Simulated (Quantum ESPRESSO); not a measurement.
# Angle-resolved view of monolayer P, part 2 of 7

Aim: the bands that angle-resolved photoemission would see on monolayer P, and the vacuum level.

Quantum ESPRESSO 7.5; DFT, PBE, plane waves, ultrasoft GBRV pseudopotentials, scalar-relativistic.

So far. Step 2 (Projected DOS and spectra): The DOS rests on a finite mesh, so a small value at the Fermi level is uncertain. At the Fermi level the DOS is 0.17 states/eV a cell, a small value.

## 3. Relaxation

The cut or typed positions aren't at rest, and spectra shift with geometry, so the relaxation comes first. A dispersion term is on.

The cell differs from the one that the last finished run ended in (a 5.498 → 4.379 Å, b 5.498 → 3.316 Å, c 4.379 → 17.131 Å, γ 144.9 → 90.0°).

Input file relax.in:

```
&control
  calculation = 'vc-relax'
  prefix = 'pes'
  outdir = './tmp'
  pseudo_dir = './pp'
  tprnfor = .true.
  nstep = 45
  forc_conv_thr = 0.00117
/
&system
  ibrav = 0
  nat = 4
  ntyp = 1
  ecutwfc = 40.0
  ecutrho = 200.0
  occupations = 'smearing'
  nbnd = 18
  smearing = 'fd'
  degauss = 0.00147
  vdw_corr = 'dft-d3'
  dftd3_version = 4
/
&electrons
  conv_thr = 4e-09
  mixing_beta = 0.3
  electron_maxstep = 120
  mixing_mode = 'local-TF'
/
&ions
/
&cell
  cell_dofree = '2Dxy'
/
ATOMIC_SPECIES
P 30.9738 p_pbe_v1.5.uspp.F.UPF
CELL_PARAMETERS angstrom
 4.379300000 0.000000000 0.000000000
 0.000000000 3.316400000 0.000000000
 0.000000000 0.000000000 17.130768160
ATOMIC_POSITIONS crystal
P 0.419320000 0.000000000 0.562191261
P 0.080680000 0.500000000 0.562191261
P 0.919320000 0.500000000 0.437808739
P 0.580680000 0.000000000 0.437808739
K_POINTS automatic
6 6 1 0 0 0
```

Launch:

```sh
$ OMP_NUM_THREADS=1 mpirun -n 8 pw.x -nk 4 -in relax.in > relax.out
```

The program printed:

```text
[banner, memory and clock lines left out]
Program PWSCF v.7.5 starts

          URL

     Message from routine setup:
     using ibrav=0 with symmetry is DISCOURAGED, use correct ibrav instead

     bravais-lattice index     =            0
     lattice parameter (alat)  =       8.2757  a.u.
     unit-cell volume          =    1678.9781 (a.u.)^3
     number of atoms/cell      =            4
     number of atomic types    =            1
     number of electrons       =        20.00
     number of Kohn-Sham states=           18
     kinetic-energy cutoff     =      40.0000  Ry
     charge density cutoff     =     200.0000  Ry
     scf convergence threshold =      4.0E-09
     mixing beta               =       0.3000
     number of iterations used =            8  local-TF  mixing
     energy convergence thresh.=      1.0E-04
     force convergence thresh. =      1.2E-03
     press convergence thresh. =      5.0E-01
     Exchange-correlation=  SLA  PW   PBX  PBC
                           (   1   4   3   4   0   0   0)
     nstep                     =           45

     celldm(1)=   8.275678  celldm(2)=   0.000000  celldm(3)=   0.000000
     celldm(4)=   0.000000  celldm(5)=   0.000000  celldm(6)=   0.000000

     crystal axes: (cart. coord. in units of alat)
               a(1) = (   1.000000   0.000000   0.000000 )
               a(2) = (   0.000000   0.757290   0.000000 )
               a(3) = (   0.000000   0.000000   3.911759 )

     reciprocal axes: (cart. coord. in units 2 pi/alat)
               b(1) = (  1.000000  0.000000  0.000000 )
               b(2) = (  0.000000  1.320498  0.000000 )
               b(3) = (  0.000000  0.000000  0.255639 )

     PseudoPot. # 1 for P  read from file:
     ./pp/p_pbe_v1.5.uspp.F.UPF
     Pseudo is Ultrasoft + core correction, Zval =  5.0
     Generated by new atomic code, or converted to UPF format
     Using radial grid of  903 points,  6 beta functions with:
                l(1) =   0
                l(2) =   0
                l(3) =   1
                l(4) =   1
                l(5) =   2
                l(6) =   2
     Q(r) pseudized with  8 coefficients,  rinner =    1.300   1.300   1.300
                                                       1.300   1.300

     atomic species   valence    mass     pseudopotential
     P                 5.00    30.97380     P ( 1.00)

      8 Sym. Ops., with inversion, found ( 4 have fractional translation)

   Cartesian axes

     site n.     atom                  positions (alat units)
         1        P      tau(   1) = (   0.4193200   0.0000000   2.1991570  )
         2        P      tau(   2) = (   0.0806800   0.3786450   2.1991570  )
         3        P      tau(   3) = (   0.9193200   0.3786450   1.7126025  )
         4        P      tau(   4) = (   0.5806800   0.0000000   1.7126025  )

     DFT-D3 Dispersion Correction (3-body terms):
       Reference C6 values for interpolation:

         atom   Coordination number   C6
         P          0.000           383.38
         P          0.995           361.25
         P          2.010           351.11
         P          2.986           303.38

       Values used:

         atom   Coordination number  R0_AB[au]  C6      C8
         P          3.865            3.309    303.38  16807.08
         P          3.865            3.309    303.38  16807.08
         P          3.865            3.309    303.38  16807.08
         P          3.865            3.309    303.38  16807.08

         Molecular C6 ( Ry / a.u.^6 ) =      4854.05

     number of k points=    16  Fermi-Dirac smearing, width (Ry)=  0.0015
                       cart. coord. in units 2pi/alat
        k(    1) = (   0.0000000   0.0000000   0.0000000), wk =   0.0555556
        k(    2) = (   0.0000000   0.2200830   0.0000000), wk =   0.1111111
        k(    3) = (   0.0000000   0.4401660   0.0000000), wk =   0.1111111
        k(    4) = (   0.0000000  -0.6602491   0.0000000), wk =   0.0555556
        k(    5) = (   0.1666667   0.0000000   0.0000000), wk =   0.1111111
        k(    6) = (   0.1666667   0.2200830   0.0000000), wk =   0.2222222
        k(    7) = (   0.1666667   0.4401660   0.0000000), wk =   0.2222222
        k(    8) = (   0.1666667  -0.6602491   0.0000000), wk =   0.1111111
        k(    9) = (   0.3333333   0.0000000   0.0000000), wk =   0.1111111
        k(   10) = (   0.3333333   0.2200830   0.0000000), wk =   0.2222222
        k(   11) = (   0.3333333   0.4401660   0.0000000), wk =   0.2222222
        k(   12) = (   0.3333333  -0.6602491   0.0000000), wk =   0.1111111
        k(   13) = (  -0.5000000   0.0000000   0.0000000), wk =   0.0555556
        k(   14) = (  -0.5000000   0.2200830   0.0000000), wk =   0.1111111
        k(   15) = (  -0.5000000   0.4401660   0.0000000), wk =   0.1111111
        k(   16) = (  -0.5000000  -0.6602491   0.0000000), wk =   0.0555556

     Dense  grid:    80165 G-vectors     FFT dimensions: (  40,  30, 150)

     Smooth grid:    57403 G-vectors     FFT dimensions: (  36,  30, 135)

     Initial potential from superposition of free atoms

     starting charge      19.9994, renormalised to      20.0000

     negative rho (up, down):  9.651E-05 0.000E+00
     Starting wfcs are   16 randomized atomic wfcs +    2 random wfcs

     per-process dynamical memory:    40.3 Mb

     Self-consistent Calculation

     iteration #  1     ecut=    40.00 Ry     beta= 0.30
     Davidson diagonalization with overlap
     ethr =  1.00E-02,  avg # of iterations =  5.1

     Threshold (ethr) on eigenvalues was too large:
     Diagonalizing with lowered threshold

     Davidson diagonalization with overlap
     ethr =  3.12E-04,  avg # of iterations =  3.4

     negative rho (up, down):  2.234E-06 0.000E+00

     total energy              =     -62.14327475 Ry
     estimated scf accuracy    <       0.06370227 Ry

     iteration #  2     ecut=    40.00 Ry     beta= 0.30
     Davidson diagonalization with overlap
     ethr =  3.19E-04,  avg # of iterations =  1.0

     total energy              =     -62.13377157 Ry
     estimated scf accuracy    <       0.04072164 Ry

     iteration #  3     ecut=    40.00 Ry     beta= 0.30
     Davidson diagonalization with overlap
     ethr =  2.04E-04,  avg # of iterations =  3.6

     total energy              =     -62.13532649 Ry
     estimated scf accuracy    <       0.00210507 Ry

     iteration #  4     ecut=    40.00 Ry     beta= 0.30
     Davidson diagonalization with overlap
     ethr =  1.05E-05,  avg # of iterations =  5.5

     total energy              =     -62.13498907 Ry
     estimated scf accuracy    <       0.00133733 Ry

[...]
per-process dynamical memory:    83.0 Mb

     Self-consistent Calculation

[...]
Threshold (ethr) on eigenvalues was too large:
     Diagonalizing with lowered threshold

[...]
total energy              =     -62.13534193 Ry
[...]
total energy              =     -62.13534193 Ry
     estimated scf accuracy    <          7.6E-11 Ry

     iteration #  9     ecut=    40.00 Ry     beta= 0.30
[...]
End of self-consistent calculation

[...]
k = 0.0000-0.6633 0.0000 (  7132 PWs)   bands (ev):

[...]
k = 0.1653-0.6633 0.0000 (  7156 PWs)   bands (ev):

[...]
k = 0.3306-0.6633 0.0000 (  7166 PWs)   bands (ev):

[...]
k =-0.4959 0.0000 0.0000 (  7176 PWs)   bands (ev):

[...]
k =-0.4959 0.2211 0.0000 (  7168 PWs)   bands (ev):

[...]
k =-0.4959 0.4422 0.0000 (  7180 PWs)   bands (ev):

[...]
k =-0.4959-0.6633 0.0000 (  7188 PWs)   bands (ev):

[...]
the Fermi energy is    -0.8837 ev

!    total energy              =     -62.13534193 Ry
     estimated scf accuracy    <          1.1E-12 Ry
     smearing contrib. (-TS)   =      -0.00000000 Ry
     internal energy E=F+TS    =     -62.13534193 Ry

     The total energy is F=E-TS. E is the sum of the following terms:
     one-electron contribution =    -287.10929051 Ry
     hartree contribution      =     147.28316208 Ry
     xc contribution           =     -23.62472394 Ry
     ewald contribution        =     101.38822210 Ry
     DFT-D3 Dispersion         =      -0.07271167 Ry

     convergence has been achieved in   9 iterations

[...]
Forces acting on atoms (cartesian axes, Ry/au):

     atom    1 type  1   force =    -0.00014465    0.00000000   -0.00042931
     atom    2 type  1   force =     0.00014465   -0.00000000   -0.00042931
     atom    3 type  1   force =    -0.00014465    0.00000000    0.00042931
     atom    4 type  1   force =     0.00014465    0.00000000    0.00042931

     Total force =     0.000906     Total SCF correction =     0.000002

     Computing stress (Cartesian axis) and pressure

[...]
total   stress  (Ry/bohr**3)                   (kbar)     P=        0.16
   0.00000146   0.00000000   0.00000000            0.21        0.00        0.00
   0.00000000   0.00000440   0.00000000            0.00        0.65        0.00
   0.00000000   0.00000000  -0.00000269            0.00        0.00       -0.40

     Energy error            =      3.6E-06 Ry
     Gradient error          =      4.3E-04 Ry/Bohr
     Cell gradient error     =      6.5E-01 kbar

     number of scf cycles    =  11
     number of bfgs steps    =  10

     enthalpy           old  =     -62.1353382848 Ry
     enthalpy           new  =     -62.1353419343 Ry

     CASE: enthalpy          _new < enthalpy          _old

     new trust radius        =       0.0032221482 bohr
     new conv_thr            =            4.0E-11 Ry

     new unit-cell volume =   1686.24115 a.u.^3 (   249.87516 Ang^3 )
     density =      0.82334 g/cm^3

CELL_PARAMETERS (angstrom)
   4.416893258   0.000000000   0.000000000
   0.000000000   3.302397445   0.000000000
   0.000000000   0.000000000  17.130768160

ATOMIC_POSITIONS (crystal)
P                0.4181774856       -0.0000000000        0.5620195375
P                0.0818225144        0.5000000000        0.5620195375
P                0.9181774856        0.5000000000        0.4379804625
P                0.5818225144        0.0000000000        0.4379804625

     XML data file
     NEW-OLD atomic charge density approx. for the potential
     New effective cutoffs (rho, wfc):  201.66   40.30

     negative rho (up, down):  2.751E-04 0.000E+00

     per-process dynamical memory:    83.0 Mb

     Self-consistent Calculation

     iteration #  1     ecut=    40.00 Ry     beta= 0.30
     Davidson diagonalization with overlap
     ethr =  1.00E-06,  avg # of iterations =  2.0

     Threshold (ethr) on eigenvalues was too large:
     Diagonalizing with lowered threshold

     Davidson diagonalization with overlap
     ethr =  8.82E-10,  avg # of iterations =  3.6

     negative rho (up, down):  2.765E-04 0.000E+00

     total energy              =     -62.13534432 Ry
     estimated scf accuracy    <       0.00000018 Ry

     iteration #  2     ecut=    40.00 Ry     beta= 0.30
     Davidson diagonalization with overlap
     ethr =  8.88E-10,  avg # of iterations =  1.0

     negative rho (up, down):  2.811E-04 0.000E+00

     total energy              =     -62.13534427 Ry
     estimated scf accuracy    <       0.00000011 Ry

     iteration #  3     ecut=    40.00 Ry     beta= 0.30
     Davidson diagonalization with overlap
     ethr =  5.65E-10,  avg # of iterations =  2.0

     negative rho (up, down):  2.811E-04 0.000E+00

     total energy              =     -62.13534429 Ry
     estimated scf accuracy    <          5.5E-09 Ry

     iteration #  4     ecut=    40.00 Ry     beta= 0.30
     Davidson diagonalization with overlap
     ethr =  2.75E-11,  avg # of iterations =  4.9

     negative rho (up, down):  2.809E-04 0.000E+00

     total energy              =     -62.13534430 Ry
     estimated scf accuracy    <          2.9E-09 Ry

     iteration #  5     ecut=    40.00 Ry     beta= 0.30
     Davidson diagonalization with overlap
     ethr =  1.46E-11,  avg # of iterations =  1.8

     negative rho (up, down):  2.806E-04 0.000E+00

     total energy              =     -62.13534430 Ry
     estimated scf accuracy    <          9.7E-10 Ry

     iteration #  6     ecut=    40.00 Ry     beta= 0.30
     Davidson diagonalization with overlap
     ethr =  4.86E-12,  avg # of iterations =  1.5

     negative rho (up, down):  2.772E-04 0.000E+00

     total energy              =     -62.13534430 Ry
     estimated scf accuracy    <          4.3E-10 Ry

     iteration #  7     ecut=    40.00 Ry     beta= 0.30
     Davidson diagonalization with overlap
     ethr =  2.14E-12,  avg # of iterations =  2.6

     negative rho (up, down):  2.762E-04 0.000E+00

     End of self-consistent calculation

[...]
k = 0.0000 0.2210 0.0000 (  7189 PWs)   bands (ev):

[...]
k = 0.0000 0.4420 0.0000 (  7176 PWs)   bands (ev):

[...]
k = 0.0000-0.6630 0.0000 (  7132 PWs)   bands (ev):

[...]
5.4988   5.4988

          k = 0.1652 0.0000 0.0000 (  7213 PWs)   bands (ev):

[...]
4.1104   4.1506

          k = 0.1652 0.2210 0.0000 (  7186 PWs)   bands (ev):

[...]
3.6809   4.2346

          k = 0.1652 0.4420 0.0000 (  7176 PWs)   bands (ev):

[...]
4.6013   4.7228

          k = 0.1652-0.6630 0.0000 (  7156 PWs)   bands (ev):

   -13.5093 -13.5093 -10.8164 -10.8164  -6.2922  -6.2922  -4.6175  -4.6175
    -2.8172  -2.8172   0.0304   0.0304   1.7245   1.7245   2.3664   2.3664
     5.0537   5.0537

          k = 0.3305 0.0000 0.0000 (  7152 PWs)   bands (ev):

   -15.8494 -14.4723 -10.4217  -8.8592  -5.1567  -4.3181  -3.8637  -3.4135
    -3.2638  -1.4931   0.6206   0.6446   1.3392   1.8473   2.9890   3.1883
     3.8856   4.4012

          k = 0.3305 0.2210 0.0000 (  7165 PWs)   bands (ev):

   -15.5268 -14.1587 -10.3649  -8.7336  -6.2562  -5.3984  -4.8128  -3.4265
    -2.9402  -2.2136   1.2653   1.5013   1.7354   2.8085   3.1699   3.2757
     4.2552   4.3219

          k = 0.3305 0.4420 0.0000 (  7152 PWs)   bands (ev):

   -14.5937 -13.3224 -10.8612  -9.3240  -7.3760  -6.5591  -4.9581  -4.0948
    -3.2593  -2.4325   0.6229   1.3521   2.2827   2.6192   3.6366   3.8423
     5.2688   5.8008

          k = 0.3305-0.6630 0.0000 (  7166 PWs)   bands (ev):

   -13.2956 -13.2956 -10.9813 -10.9813  -
```

Run time: 89 s. Hardware: 8 MPI ranks of Arm Neoverse V2, shared host; 12 min of CPU time.

The steps of the relaxation:

```
step  energy less that of the first step (eV)  largest force (eV/Å)  volume (Å³)
   1                                   0.0000                0.0334       248.80
   2                                  -0.0001                0.0225       248.78
   3                                  -0.0002                0.0137       248.76
   4                                  -0.0003                0.0059       248.75
   5                                  -0.0004                0.0112       248.74
   6                                  -0.0005                0.0214       248.76
   7                                  -0.0006                0.0280       248.82
   8                                  -0.0008                0.0271       248.98
   9                                  -0.0009                0.0141       249.26
  10                                  -0.0010                0.0030       249.51
  11                                  -0.0011                0.0116       249.70
  12                                  -0.0011                0.0147       249.88
  13                                  -0.0011                0.0147       249.88
```

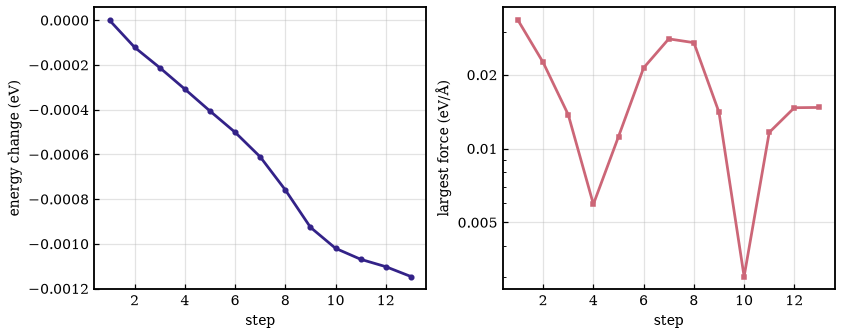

Energy and largest force along the relaxation.

```csv
cell as run,before,after,change
a (Å),4.379,4.417,+0.9 %
b (Å),3.316,3.302,-0.4 %
```

A gap read on the k-mesh alone can miss the band edges.

Numbers from this step:

- free energy: -845.3945 eV
- Fermi energy: -0.8858 eV
- pressure: -0.002 GPa
- gap on the k-mesh: 0.7199 eV

The relaxation ends with a largest force of 0.015 eV/Å.

(Continued in part 3 of 7.)

[Logs are printed without paths, hosts, clocks, repeated set-up lines and the standing remarks that a program may print on its own settings, such as how far it seeks lower states.]

[Hosts, paths, dates, database ids (printed as entryN), source tags and the programs' standing remarks are cut or masked in the printed files.]

[Maps of the electrostatic potential energy from the unnamed code leave out the sawtooth potential of an applied field or a dipole correction, so their vacuum need not be flat; work functions include it.]
